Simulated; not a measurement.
# N vacancy in Si₃N₄: how the atoms around it move

An N vacancy in Si₃N₄, a crystal with space group P6₃/m: charge state +1, in a supercell of 125 atoms. The atoms were relaxed with PBEsol.

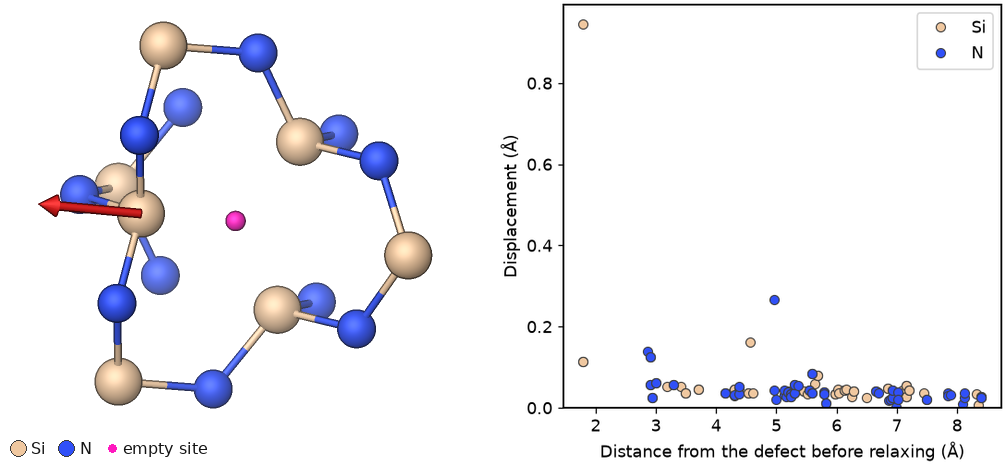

Left: the surroundings of the defect before relaxing, with arrows 2 times as long as the displacements. Right: how far each atom moves.

The nearest neighbours of the empty site are three Si. Their distance from it grows from 1.79 to 2.10 Å on average. They don't all do so alike: afterwards they lie between 1.78 and 2.74 Å away. The largest displacement is 0.95 Å; beyond 4.5 Å, half the shortest distance between a defect and its periodic image, no atom moves by more than 0.27 Å.

The run (relaxation of atoms, PBEsol, Si54N71, 125 atoms, charge +1, k-mesh 1×1×1, cutoff 420 eV) took 2.8 min on 8 threads of Arm Neoverse V2, shared host.
